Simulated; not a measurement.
# Ru2Rh: a trial structure relaxed, part 2 of 3

Aim: relax a trial structure of Ru2Rh and see where it ends.

DFT PBE, scalar-relativistic, plane waves, PAW.

## Step 3: Coarse relaxation

input.yaml

```yaml
crystal:
  lattice:
    - [0.0, 3.42930559, 3.42930559]
    - [3.42930559, 0.0, 3.42930559]
    - [3.42930559, 3.42930559, 0.0]
  atoms:
    - { symbol: Ru, position: [0.125, 0.625, 0.125] }
    - { symbol: Ru, position: [0.125, 0.125, 0.625] }
    - { symbol: Ru, position: [0.625, 0.125, 0.125] }
    - { symbol: Ru, position: [0.125, 0.125, 0.125] }
    - { symbol: Rh, position: [0.75, 0.75, 0.75] }
    - { symbol: Rh, position: [0.5, 0.5, 0.5] }
basis:
  ecutwfc: 420
kpoints:
  mp_grid: { grid: [4, 4, 4] }
hamiltonian:
  xc: pbe
scf:
  occupations: { method: gaussian, width: 0.1 }
  lower_state_search: "off"
output:
  forces: true
  stress: true
  eigenvalues: true
relax:
  adjacent_minimum: "off"
  f_tol: 0.04
  max_steps: 70
  cell: { stress_tol: 0.4 }
```

The run is started by

```sh
$ dft run input.yaml --threads 1 --pin off --max-ram 2560MiB --backend cpu --events-out ev --progress --plain --runs-dir out
```

The program printed:

```text
Warning: RAYON_NUM_THREADS=1 ignored (pool sized by the plan → 1); use --threads N
Engine: dft, x86_64-unknown-linux-gnu
Pseudopotentials: kind: paw
Pseudopotential: Ru, paw, valence charge 16, recommended cutoff 420 eV (normal), Ru.paw
Pseudopotential: Rh, paw, valence charge 17, recommended cutoff 420 eV (normal), Rh.paw
Functional definition: PBE
  parameter kappa = 0.804
  parameter beta = 0.06672455060314922
  exchange = pbe_x(kappa = kappa, mu = beta*pi^2/3)
  correlation = pbe_c(beta = beta)
Crystal: 6 atoms, lattice volume = 80.658 Å³
Basis set: ecut = 420 eV, 1591 PW (Γ), exchange–correlation on 72×72×72 points (8 copies of the dense FFT grid, shifted against one another)
Bands: 59, of which v1, the nominal top of the filled ones, is band 49 counted from 1 (48 counted from 0)
Symmetry: 48 space group operations
Space group: Fd-3m (ITA 227), of the structure as read, at distance tolerance 4.3e-5 Å
k-points: 8 of 64
Non-local potential: Ru, projectors of the file, l = 0: 3, l = 1: 2, l = 2: 2, l = 3: 1
Non-local potential: Rh, projectors of the file, l = 0: 3, l = 1: 2, l = 2: 2, l = 3: 1
PAW form: soft (Blöchl's): semilocal exchange-correlation on the pseudo side does not see the compensation charge
PAW one-centre angular grid: Ru, 590 points (default); XC on 64 Gauss nodes
PAW one-centre angular grid: Rh, 590 points (default); XC on 64 Gauss nodes
Initial density: superposition of atomic densities (neutral atoms: chi_scale 0, normalization atom), corrected by the library's trained network
Initial wavefunctions: pseudopotential atomic-orbital guess
Functional: x = pbe(κ = 0.804, μ = 0.2195149727645171), c = pbe(β = 0.06672455060314922)
SCF iter   1: F=—  HF=-36316.559095 eV  |F-HF|=—  |Δ(HF+E_count)|=         —  Δρ=1.66e-2  dr2=2.03e-1  ethr=1.77e-3  ⟨swp⟩=5.5  Hψ=1527  notcnv=0
preconditioner: auto → Kerker (q_TF=auto, 2.818 Å⁻¹)  [metal: Δε(μ)=0.032 eV  Ē_g=5.395 eV  σ=0.100 eV  W_gap=0.18  n_scr=26 (ndim 8)  ℏωp=29.2 eV  f_vac=0.000  D(μ)=10.81/eV (n_scr^D=168)]
SCF iter   2: F=—  HF=-36316.547005 eV  |F-HF|=—  |Δ(HF+E_count)|=   1.21e-2  Δρ=8.06e-3  dr2=4.14e-2  ethr=2.07e-4  ⟨swp⟩=1.0  Hψ=544  notcnv=0
SCF iter   3: F=—  HF=-36316.544115 eV  |F-HF|=—  |Δ(HF+E_count)|=   2.89e-3  Δρ=9.56e-4  dr2=7.11e-4  ethr=4.23e-5  ⟨swp⟩=1.1  Hψ=452  notcnv=0
SCF iter   4: F=—  HF=-36316.544050 eV  |F-HF|=—  |Δ(HF+E_count)|=   6.45e-5  Δρ=2.15e-4  dr2=2.61e-5  ethr=7.25e-7  ⟨swp⟩=2.0  Hψ=655  notcnv=0
SCF iter   5: F=—  HF=-36316.544044 eV  |F-HF|=—  |Δ(HF+E_count)|=   5.92e-6  Δρ=6.73e-5  dr2=7.32e-6  ethr=2.67e-8  ⟨swp⟩=2.4  Hψ=823  notcnv=0
SCF iter   6: F=—  HF=-36316.544044 eV  |F-HF|=—  |Δ(HF+E_count)|=   4.08e-7  Δρ=1.38e-5  dr2=1.06e-7  ethr=7.47e-9  ⟨swp⟩=1.0  Hψ=449  notcnv=0
SCF iter   7: F=-36316.544044 eV  HF=-36316.544044 eV  |F-HF|=4.05e-9  |Δ(HF+E_count)|=   1.77e-9  Δρ=3.56e-6  dr2=8.82e-9  ethr=1.02e-10  ⟨swp⟩=7.9  Hψ=1679  notcnv=0
SCF 1 converged in 7 iterations: F = -36316.544044 eV  dr2 = 8.82e-9
relax step   1: F+E_penalty+E_count = -36316.54404394 eV  Δ(F+E_penalty+E_count) = +0.000e0 eV  max|allowed force component| = 4.819e-18 eV/Å  Δτ_max = 0.0000 Å  P = +30.497 GPa  Ω = 80.658 Å³  (7 SCF iters, dr2 threshold 1.00e-7 eV, accepted)
Crystal: 6 atoms, lattice volume = 93.039 Å³
Basis set: ecut = 420 eV, 1837 PW (Γ), exchange–correlation on 72×72×72 points (8 copies of the dense FFT grid, shifted against one another)
Initial density: handed on by an earlier stage of this run
Initial wavefunctions: those handed on with the density
iter 1 solved again at ethr=1.71e-3 eV; its pass at ethr=3.10e-3 eV (dr2=1.68e0 eV) is discarded
SCF iter   1: F=—  HF=-36317.210523 eV  |F-HF|=—  |Δ(HF+E_count)|=         —  Δρ=3.05e-2  dr2=1.68e0  ethr=1.71e-3  ⟨swp⟩=1.0  Hψ=2191  notcnv=0
preconditioner: auto → Kerker (q_TF=auto, 2.752 Å⁻¹)  [metal: Δε(μ)=0.032 eV  Ē_g=4.461 eV  σ=0.100 eV  W_gap=0.18  n_scr=26 (ndim 8)  ℏωp=27.2 eV  f_vac=0.000  D(μ)=14.72/eV (n_scr^D=258)]
SCF iter   2: F=—  HF=-36317.127805 eV  |F-HF|=—  |Δ(HF+E_count)|=   8.27e-2  Δρ=1.27e-2  dr2=3.13e-1  ethr=1.71e-3  ⟨swp⟩=1.0  Hψ=472  notcnv=0
SCF iter   3: F=—  HF=-36317.110541 eV  |F-HF|=—  |Δ(HF+E_count)|=   1.73e-2  Δρ=2.19e-3  dr2=3.89e-3  ethr=3.19e-4  ⟨swp⟩=1.0  Hψ=472  notcnv=0
SCF iter   4: F=—  HF=-36317.110594 eV  |F-HF|=—  |Δ(HF+E_count)|=   5.25e-5  Δρ=3.93e-4  dr2=1.75e-4  ethr=3.97e-6  ⟨swp⟩=2.0  Hψ=689  notcnv=0
SCF iter   5: F=—  HF=-36317.110617 eV  |F-HF|=—  |Δ(HF+E_count)|=   2.30e-5  Δρ=8.47e-5  dr2=6.04e-6  ethr=1.78e-7  ⟨swp⟩=2.0  Hψ=614  notcnv=0
SCF iter   6: F=-36317.110617 eV  HF=-36317.110617 eV  |F-HF|=2.20e-7  |Δ(HF+E_count)|=   5.23e-7  Δρ=2.06e-5  dr2=3.78e-7  ethr=6.12e-10  ⟨swp⟩=5.8  Hψ=1931  notcnv=0
SCF 2 converged in 6 iterations: F = -36317.110617 eV  dr2 = 3.78e-7
relax step   2: F+E_penalty+E_count = -36317.11061687 eV  Δ(F+E_penalty+E_count) = -5.666e-1 eV  max|allowed force component| = 1.812e-17 eV/Å  Δτ_max = 0.0000 Å  P = -10.222 GPa  Ω = 93.039 Å³  energy of the carried Pulay correction = -7.647e-3 eV  (6 SCF iters, dr2 threshold 6.00e-7 eV, accepted)
Crystal: 6 atoms, lattice volume = 89.588 Å³
Basis set: ecut = 420 eV, 1807 PW (Γ), exchange–correlation on 72×72×72 points (8 copies of the dense FFT grid, shifted against one another)
iter 1 solved again at ethr=8.90e-5 eV; its pass at ethr=3.10e-3 eV (dr2=8.72e-2 eV) is discarded
SCF iter   1: F=—  HF=-36317.252745 eV  |F-HF|=—  |Δ(HF+E_count)|=         —  Δρ=7.31e-3  dr2=8.80e-2  ethr=8.90e-5  ⟨swp⟩=1.0  Hψ=1841  notcnv=0
preconditioner: auto → Kerker (q_TF=auto, 2.769 Å⁻¹)  [metal: Δε(μ)=0.038 eV  Ē_g=4.681 eV  σ=0.100 eV  W_gap=0.21  n_scr=26 (ndim 8)  ℏωp=27.7 eV  f_vac=0.000  D(μ)=11.68/eV (n_scr^D=168)]
SCF iter   2: F=—  HF=-36317.248054 eV  |F-HF|=—  |Δ(HF+E_count)|=   4.69e-3  Δρ=3.29e-3  dr2=1.87e-2  ethr=8.90e-5  ⟨swp⟩=1.0  Hψ=472  notcnv=0
SCF iter   3: F=—  HF=-36317.246873 eV  |F-HF|=—  |Δ(HF+E_count)|=   1.18e-3  Δρ=5.35e-4  dr2=2.87e-4  ethr=1.91e-5  ⟨swp⟩=1.1  Hψ=474  notcnv=0
SCF iter   4: F=—  HF=-36317.246871 eV  |F-HF|=—  |Δ(HF+E_count)|=   1.92e-6  Δρ=9.07e-5  dr2=9.33e-6  ethr=2.93e-7  ⟨swp⟩=2.0  Hψ=755  notcnv=0
iter 5 did not close the SCF: its close was put off for the readings that it lacked (scf_convergence_deferred on its scf_iter line)
SCF iter   5: F=-36317.246871 eV  HF=-36317.246871 eV  |F-HF|=3.08e-7  |Δ(HF+E_count)|=   5.36e-7  Δρ=2.66e-5  dr2=5.95e-7  ethr=9.52e-9  ⟨swp⟩=2.0  Hψ=795  notcnv=0
SCF iter   6: F=-36317.246871 eV  HF=-36317.246871 eV  |F-HF|=7.39e-8  |Δ(HF+E_count)|=   5.70e-9  Δρ=7.98e-6  dr2=9.52e-8  ethr=6.07e-10  ⟨swp⟩=3.0  Hψ=1643  notcnv=0
SCF 3 converged in 6 iterations: F = -36317.246871 eV  dr2 = 9.52e-8
relax step   3: F+E_penalty+E_count = -36317.24687136 eV  Δ(F+E_penalty+E_count) = -1.363e-1 eV  max|allowed force component| = 1.484e-17 eV/Å  Δτ_max = 0.0000 Å  P = -1.936 GPa  Ω = 89.588 Å³  energy of the carried Pulay correction = -5.627e-3 eV  (6 SCF iters, dr2 threshold 6.00e-7 eV, accepted)
Crystal: 6 atoms, lattice volume = 88.893 Å³
iter 1 solved again at ethr=4.26e-6 eV; its pass at ethr=3.10e-3 eV (dr2=4.17e-3 eV) is discarded
SCF iter   1: F=—  HF=-36317.251838 eV  |F-HF|=—  |Δ(HF+E_count)|=         —  Δρ=1.55e-3  dr2=3.96e-3  ethr=4.26e-6  ⟨swp⟩=2.4  Hψ=1761  notcnv=0
preconditioner: auto → Kerker (q_TF=auto, 2.773 Å⁻¹)  [metal: Δε(μ)=0.021 eV  Ē_g=4.730 eV  σ=0.100 eV  W_gap=0.12  n_scr=26 (ndim 8)  ℏωp=27.8 eV  f_vac=0.000  D(μ)=11.95/eV (n_scr^D=168)]
SCF iter   2: F=—  HF=-36317.251642 eV  |F-HF|=—  |Δ(HF+E_count)|=   1.96e-4  Δρ=6.88e-4  dr2=8.34e-4  ethr=4.04e-6  ⟨swp⟩=1.0  Hψ=472  notcnv=0
SCF iter   3: F=—  HF=-36317.251586 eV  |F-HF|=—  |Δ(HF+E_count)|=   5.55e-5  Δρ=1.13e-4  dr2=1.41e-5  ethr=8.51e-7  ⟨swp⟩=1.0  Hψ=472  notcnv=0
SCF iter   4: F=—  HF=-36317.251588 eV  |F-HF|=—  |Δ(HF+E_count)|=   1.38e-6  Δρ=1.53e-5  dr2=1.97e-7  ethr=1.44e-8  ⟨swp⟩=2.2  Hψ=632  notcnv=0
iter 5 did not close the SCF: its close was put off for the readings that it lacked (scf_convergence_deferred on its scf_iter line)
SCF iter   5: F=-36317.251588 eV  HF=-36317.251588 eV  |F-HF|=3.94e-8  |Δ(HF+E_count)|=   3.00e-8  Δρ=5.28e-6  dr2=4.80e-8  ethr=2.01e-10  ⟨swp⟩=2.1  Hψ=810  notcnv=0
SCF iter   6: F=-36317.251588 eV  HF=-36317.251588 eV  |F-HF|=4.80e-10  |Δ(HF+E_count)|=  8.59e-10  Δρ=8.36e-7  dr2=8.07e-10  ethr=4.90e-11  ⟨swp⟩=2.0  Hψ=1088  notcnv=0
SCF 4 converged in 6 iterations: F = -36317.251588 eV  dr2 = 8.07e-10
relax step   4: F+E_penalty+E_count = -36317.25158769 eV  Δ(F+E_penalty+E_count) = -4.716e-3 eV  max|allowed force component| = 1.224e-17 eV/Å  Δτ_max = 0.0000 Å  P = -0.034 GPa  Ω = 88.893 Å³  energy of the carried Pulay correction = -5.210e-3 eV  (6 SCF iters, dr2 threshold 6.00e-7 eV, accepted)
Initial wavefunctions: pseudopotential atomic-orbital guess (no wavefunctions were taken with the density)
iter 1 solved again at ethr=2.12e-7 eV; its pass at ethr=3.10e-3 eV (dr2=2.08e-4 eV) is discarded
SCF iter   1: F=—  HF=-36317.254477 eV  |F-HF|=—  |Δ(HF+E_count)|=         —  Δρ=8.29e-4  dr2=1.90e-5  ethr=2.12e-7  ⟨swp⟩=3.0  Hψ=2769  notcnv=0
preconditioner: auto → Kerker (q_TF=auto, 2.773 Å⁻¹)  [metal: Δε(μ)=0.017 eV  Ē_g=4.730 eV  σ=0.100 eV  W_gap=0.09  n_scr=26 (ndim 8)  ℏωp=27.8 eV  f_vac=0.000  D(μ)=12.06/eV (n_scr^D=168)]
SCF iter   2: F=—  HF=-36317.255406 eV  |F-HF|=—  |Δ(HF+E_count)|=   9.28e-4  Δρ=4.23e-4  dr2=4.86e-6  ethr=1.94e-8  ⟨swp⟩=1.0  Hψ=472  notcnv=0
SCF iter   3: F=—  HF=-36317.255722 eV  |F-HF|=—  |Δ(HF+E_count)|=   3.17e-4  Δρ=8.65e-6  dr2=1.34e-8  ethr=4.96e-9  ⟨swp⟩=2.5  Hψ=815  notcnv=0
iter 4 did not close the SCF: its close was put off for the readings that it lacked (scf_convergence_deferred on its scf_iter line)
SCF iter   4: F=-36317.255723 eV  HF=-36317.255723 eV  |F-HF|=6.77e-10  |Δ(HF+E_count)|=   5.36e-8  Δρ=1.43e-6  dr2=1.45e-9  ethr=1.37e-11  ⟨swp⟩=2.5  Hψ=885  notcnv=0
iter 5 did not close the SCF: its close was put off for the readings that it lacked (scf_convergence_deferred on its scf_iter line)
SCF iter   5: F=-36317.255723 eV  HF=-36317.255723 eV  |F-HF|=4.37e-11  |Δ(HF+E_count)|=  1.46e-11  Δρ=5.02e-7  dr2=1.71e-10  ethr=1.48e-12  ⟨swp⟩=2.4  Hψ=859  notcnv=0
SCF iter   6: F=-36317.255723 eV  HF=-36317.255723 eV  |F-HF|=0.00e0  |Δ(HF+E_count)|=  1.46e-11  Δρ=6.28e-8  dr2=3.42e-12  ethr=1.00e-12  ⟨swp⟩=2.0  Hψ=1316  notcnv=0
SCF 5 converged in 6 iterations: F = -36317.255723 eV  dr2 = 3.42e-12
relax step   5: F+E_penalty+E_count = -36317.25572253 eV  Δ(F+E_penalty+E_count) = -4.135e-3 eV  max|allowed force component| = 1.108e-17 eV/Å  Δτ_max = 0.0000 Å  P = -0.044 GPa  Ω = 88.893 Å³  stress off target by 4.43e-2 GPa  SCF on the basis re-selected at this cell (its energy is not comparable with the rows above)  (6 SCF iters)
basis re-selected at this cell: Δ(F+E_penalty+E_count) = -4.135e-3 eV, ΔP = -0.010 GPa vs the last step (what re-selecting the basis moved, of the pressure what is left beyond the Pulay correction that the steps carried, after the strain that the cell walked since its last selection, with what the two solves' SCF thresholds leave and, on support functions, any second-order correction that the steps lacked; it is no measure of the basis error at this ecutwfc). This SCF's stress stands 4.43e-2 GPa from its target on what of the cell is left free (relax.cell.stress_tol is 4.00e-1 GPa) and its largest allowed force component is 1.11e-17 eV/Å (relax.f_tol is 4.00e-2 eV/Å): within both
SCF converged after 6 iterations
Free energy (F): -36317.255723 eV
Harris-Foulkes:  -36317.255723 eV  (|F-HF|=0.00e0)
Internal energy: -36317.195462 eV  (E = F + TS)
E sigma→0 (E₀):  -36317.225592 eV
Entropy (-TS):   -0.060260 eV (-10.043 meV/atom)
Fermi energy:    21.011993 eV
--- Per-component energies (eV) ---
  E_band       = -580.810557
  E_kinetic    = 3201.234466
  E_local      = -8956.915064  (includes V_loc(G=0)·N_el)
  E_nonlocal   = 2088.270359
  E_hartree    = 3014.141757
  E_xc         = -1202.222819
  E_vxc        = -1508.821213  (∫ρ·V_xc dr)
  E_paw        = -21019.419541  (= ΣΔE_a)
  E_vpaw       = -1432.863673  (= ΣTr[D̂ρ^β])
  E_aug_tail   = 0.001020  (compensation charges beyond the density's cutoff)
  E_ewald      = -13442.285641
  E_smearing   = -0.060260  (= −TS)
  E_closure    = -0.000000  (closes the sum)
  Σ components = -36317.255723   (vs F -36317.255723, Δ=0.00e0)
--- Forces (eV/Å), atoms counted from 1 ---
  atom   1  Ru    -0.00000000    -0.00000000    -0.00000000
  atom   2  Ru     0.00000000    -0.00000000     0.00000000
  atom   3  Ru     0.00000000    -0.00000000     0.00000000
  atom   4  Ru    -0.00000000    -0.00000000    -0.00000000
  atom   5  Rh    -0.00000000    -0.00000000    -0.00000000
  atom   6  Rh     0.00000000     0.00000000     0.00000000
  max |Σ_I F_I| component: 2.31e-18 eV/Å
--- Stress (GPa, compression-positive) ---
       -0.044309       0.000000       0.000000
        0.000000      -0.044309       0.000000
        0.000000       0.000000      -0.044309
  P = ⅓ Tr σ = -0.0443 GPa (-0.443 kbar)
--- Band table (eV; the first three rows and the last of 8) ---
  k-point 0: bands = ["-57.3662", "-57.3537", "-52.2852", "-52.0173", "-52.0173", "-52.0173", "-25.2580", "-25.2580", "-25.2580", "-25.2127", "-25.2127", "-25.2127", "-23.4509", "-22.5203", "-22.5203", "-22.5203", "-22.2108", "-22.2108", "-21.6366", "-21.6366", "-21.6366", "-21.6286", "-21.6286", "-21.6286", "12.9893", "13.9048", "15.1777", "15.1777", "15.1777", "16.5021", "16.5021", "16.5297", "16.5297", "16.5297", "17.9839", "17.9839", "18.8571", "18.8571", "18.8571", "18.9453", "18.9453", "18.9453", "19.3630", "19.3630", "20.8298", "20.8298", "20.8298", "21.4997", "21.4997", "21.4997", "21.9556", "21.9556", "23.7369", "23.8460", "23.8460", "23.8460", "25.4052", "25.4052", "25.4052"]
  k-point 1: bands = ["-57.3648", "-57.3550", "-52.2578", "-52.0460", "-52.0174", "-52.0174", "-25.2627", "-25.2627", "-25.2587", "-25.2096", "-25.2084", "-25.2084", "-23.3109", "-22.4899", "-22.4618", "-22.4618", "-22.1675", "-22.1675", "-21.8255", "-21.7432", "-21.7432", "-21.6365", "-21.6313", "-21.6313", "13.5883", "14.5055", "15.3536", "15.5496", "15.5496", "16.2305", "16.6180", "16.6180", "16.8435", "16.8435", "18.0631", "18.0631", "18.3474", "18.6336", "18.6336", "18.9761", "18.9761", "19.0931", "19.2530", "19.2530", "20.2293", "20.7655", "20.9406", "20.9406", "21.2614", "21.2614", "21.5940", "21.5940", "22.4621", "22.4621", "22.7176", "23.8455", "24.5841", "25.8074", "25.8074"]
  k-point 2: bands = ["-57.3630", "-57.3568", "-52.2195", "-52.0856", "-52.0174", "-52.0174", "-25.2668", "-25.2668", "-25.2538", "-25.2124", "-25.2046", "-25.2046", "-23.1435", "-22.4070", "-22.4070", "-22.3754", "-22.1335", "-21.9863", "-21.9863", "-21.9861", "-21.9861", "-21.6364", "-21.6318", "-21.6318", "14.1825", "15.4457", "15.9454", "15.9454", "15.9626", "16.0194", "16.9162", "16.9162", "17.4968", "17.4968", "17.5897", "17.5897", "17.6579", "18.2163", "18.3039", "18.3039", "19.2731", "19.2731", "19.5065", "19.5065", "19.9510", "20.0551", "20.0551", "20.5943", "20.7028", "21.0823", "21.0823", "21.3585", "21.3585", "21.9683", "21.9683", "23.8451", "24.8663", "25.1534", "25.1534"]
  k-point 7: bands = ["-57.3599", "-57.3599", "-52.1529", "-52.1529", "-52.0175", "-52.0175", "-25.2695", "-25.2695", "-25.2354", "-25.2354", "-25.1989", "-25.1989", "-22.7977", "-22.7977", "-22.2661", "-22.2661", "-22.0825", "-22.0825", "-22.0119", "-22.0119", "-21.7633", "-21.7633", "-21.7480", "-21.7480", "15.7458", "15.7458", "15.9271", "15.9271", "16.4390", "16.4390", "16.6688", "16.6688", "17.3187", "17.3187", "17.4494", "17.4494", "18.0142", "18.0142", "18.4750", "18.4750", "18.6125", "18.6125", "19.7542", "19.7542", "19.9703", "19.9703", "19.9952", "19.9952", "20.8095", "20.8095", "21.3271", "21.3271", "21.5270", "21.5270", "22.3323", "22.3323", "22.7793", "22.7793", "28.0420"]
--- Relaxed structure (4 steps of the walk, 4 accepted, 1 SCFs on fresh bases) ---
  F+E_penalty+E_count = -36317.25572253 eV   max|allowed force component| = 1.108e-17 eV/Å   (the final SCF, on the basis selected at the relaxed cell)
  cell:  # Å, volume = 88.8933 Å³
    - [9.553821561473147e-35, 3.54225437928431, 3.542254379284311]
    - [3.542254379284311, 2.770608642907585e-34, 3.542254379284311]
    - [3.542254379284311, 3.54225437928431, 1.8152262867190538e-34]
  atoms:
    - { symbol: Ru, position: [0.125, 0.6249999999999999, 0.125] }
    - { symbol: Ru, position: [0.12500000000000006, 0.12499999999999993, 0.625] }
    - { symbol: Ru, position: [0.625, 0.12499999999999994, 0.12500000000000006] }
    - { symbol: Ru, position: [0.125, 0.12499999999999997, 0.125] }
    - { symbol: Rh, position: [0.75, 0.7499999999999998, 0.7500000000000001] }
    - { symbol: Rh, position: [0.5, 0.4999999999999999, 0.5] }
```

Run time: 29 s. Hardware: 1 thread of AMD EPYC (Zen 3), shared host; peak memory 0.4 GiB.

The steps of the relaxation:

```
step  E - E(step 1) (eV/cell)  largest force component (eV/Å)  pressure (GPa)  volume (Å³)
   1                   0.0000                          0.0000           30.50        80.66
   2                  -0.5666                          0.0000          -10.22        93.04
   3                  -0.7028                          0.0000           -1.94        89.59
   4                  -0.7075                          0.0000           -0.03        88.89
   5                  -0.7117                          0.0000           -0.04        88.89
```

Step 1 is the start. Step 5 repeats the geometry before it on a plane-wave basis chosen anew for that cell, so its energy need not be comparable with the rows above.

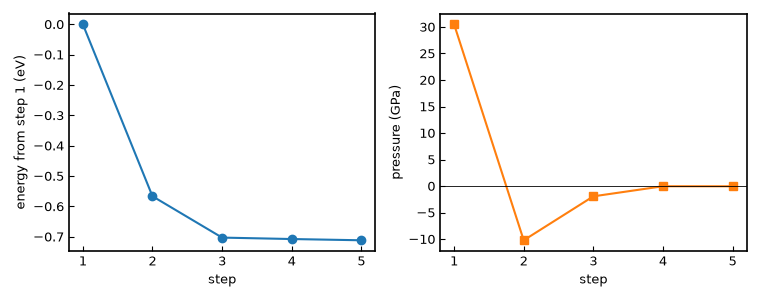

Energy and pressure along the relaxation.

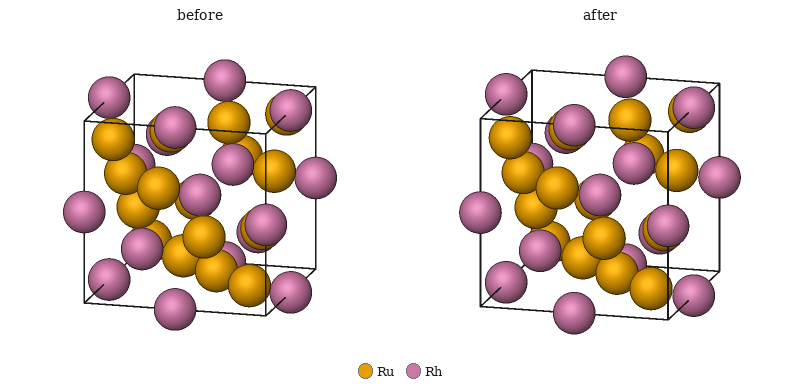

Before and after, at one scale.

Lengths and angles in the start's conventional setting:

|  | before | after | change |
| --- | --- | --- | --- |
| a (Å) | 6.859 | 7.085 | +3.3 % |
| b (Å) | 6.859 | 7.085 | +3.3 % |
| c (Å) | 6.859 | 7.085 | +3.3 % |
| volume (Å³/atom) | 13.44 | 14.82 | +10.2 % |
| shortest distance (Å) | 2.425 | 2.505 | +3.3 % |
| space group (0.01 Å) | Fd-3m | Fd-3m | same |

The run keeps the 48 symmetry operations of the start, so it could not have lowered the symmetry.

(Continued in part 3 of 3.)
